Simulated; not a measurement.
# Run report: CH4F2S, single-point calculation

- system: CH4F2S
- method: RKS PBE0-D4/def2-TZVPPD

The geometry is a complex of two molecules. The geometry comes from this level: PBE0-D4/def2-TZVP.

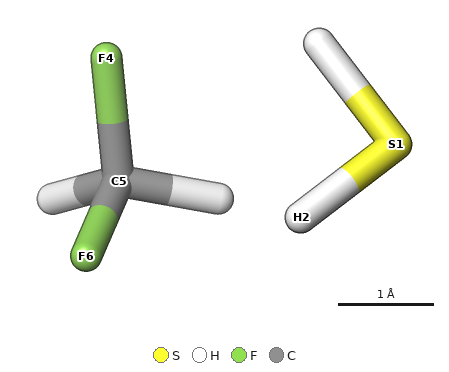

**Figure 1.** The input geometry (stick view, seen at a tilt; atoms are numbered from 1 in the order of the input).

## Input file
```yaml
crystal:
  periodic: [false, false, false]
  atoms:
    - {symbol: S, position_ang: [-0.581758, -0.125207, -2.353396]}
    - {symbol: H, position_ang: [-0.398610, -1.240950, -1.630051]}
    - {symbol: H, position_ang: [0.602803, 0.374460, -1.968133]}
    - {symbol: F, position_ang: [1.175712, 0.725117, 0.713406]}
    - {symbol: C, position_ang: [0.017409, 0.241221, 1.221689]}
    - {symbol: F, position_ang: [0.029831, -1.107089, 1.095156]}
    - {symbol: H, position_ang: [-0.030404, 0.492641, 2.284241]}
    - {symbol: H, position_ang: [-0.814784, 0.639807, 0.637087]}
basis:
  gaussian: {orbitals: "def2-TZVPPD.json"}
hamiltonian: {xc: pbe0, dispersion: d4}
output: {orbitals: {seedname: orbitals}}
```

Launched with:
```bash
dft run in.yaml --threads 4 --pin off --events-out ev --progress --plain --max-ram 9574MiB
```

## Log
```
Functional definition: PBE0
  name "PBE0"
  cite "Adamo & Barone, J. Chem. Phys. 110, 6158 (1999) doi:10.1063/1.478522"
  cite "Perdew, Burke & Ernzerhof, Phys. Rev. Lett. 77, 3865 (1996) doi:10.1103/PhysRevLett.77.3865"
  parent pbe
  parameter a = 0.25
  parameter kappa = 0.804
  parameter beta = 0.06672455060314922
  exchange = (1 - a)*pbe_x(kappa = kappa, mu = beta*pi^2/3) + a*exact_x
  correlation = pbe_c(beta = beta)
1160 factors; their error is unknown
mean field evaluation 1: about -17362.6538 eV, gradient 3.1e1 eV
mean field evaluation 2: about -17362.6030 eV, gradient 3.4e1 eV
mean field evaluation 4: about -17364.1697 eV, gradient 1.4e0 eV
mean field evaluation 8: about -17364.2067 eV, gradient 4.3e-1 eV
mean field -17364.20685489 eV, -638.1228320349 hartree, gradient 5.9e-5 eV, S^2 0.000000; 0 other end points of the search recorded, 0 dependent functions left out
reference -17364.20690513 eV, -638.1228338813 hartree; 22, 22 occupied and 214, 214 virtual orbitals, 1160 factors
Total energy: -17364.28859591 eV, -638.1258359622 hartree
```

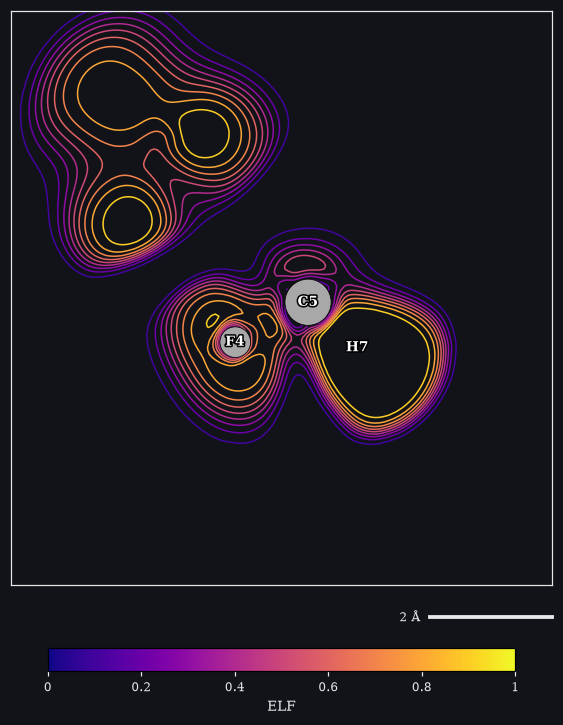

**Figure 2.** Electron localisation function on the plane of atoms F4, C5 and H7. Grey discs, where drawn, cover atomic cores. The section cuts through F, C and H sites. C–H (1.09 Å): the ELF climbs to about 1 towards the hydrogen, as it does in any bond to H; a covalent bond by its length.

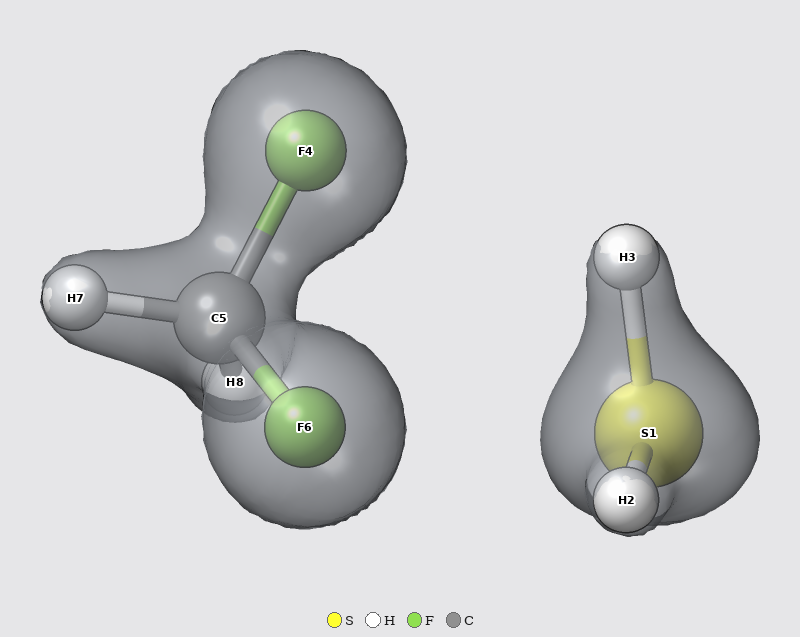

**Figure 3.** Isosurface of the electron density at 1 e/Å³ (grey), seen at a tilt. At this value the surface falls into two separate pieces. It is pinched off along the C···S (3.64 Å) contacts. On the grid the lowest density along these lines, outside the cores, is 0.04 e/Å³ (C···S, 3.64 Å), 1.8 e/Å³ (C–F, 1.35 Å), 2 e/Å³ (C–H, 1.09 Å) and 1.5 e/Å³ (S–H, 1.34 Å).

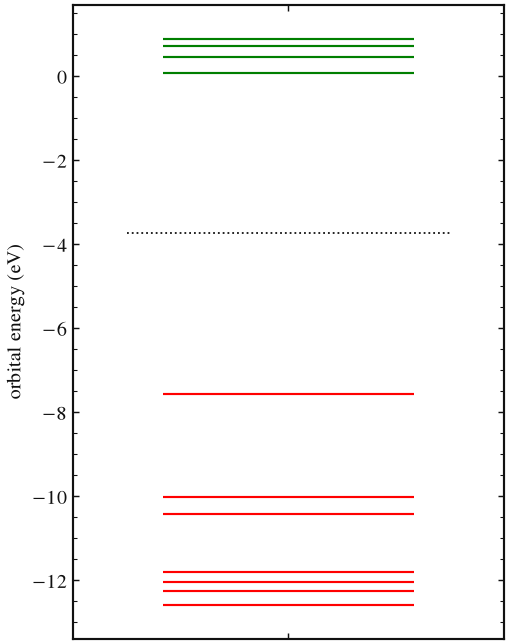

**Figure 4.** Orbital energies near the frontier; the dotted line parts filled from empty levels, and levels within 0.02 eV of each other stand side by side. Highest filled −7.56 eV, lowest empty 0.08 eV, 7.64 eV apart.

## Summary

```json
{"quantity": "outcome", "value": "converged"}
{"quantity": "total energy", "value": "−17364.2886 eV"}
{"quantity": "mean-field energy", "value": "−17364.2069 eV"}
{"quantity": "dispersion energy", "value": "−0.0817 eV"}
{"quantity": "SCF solution under orbital rotations", "value": "stable"}
{"quantity": "HOMO", "value": "−7.56 eV"}
{"quantity": "LUMO", "value": "0.08 eV"}
{"quantity": "hardware", "value": "4 threads of Arm Neoverse V1, 23 GiB of memory available, shared host"}
{"quantity": "wall time", "value": "2.2 s (CPU time 8.1 s)"}
{"quantity": "peak memory", "value": "0.49 GiB"}
```
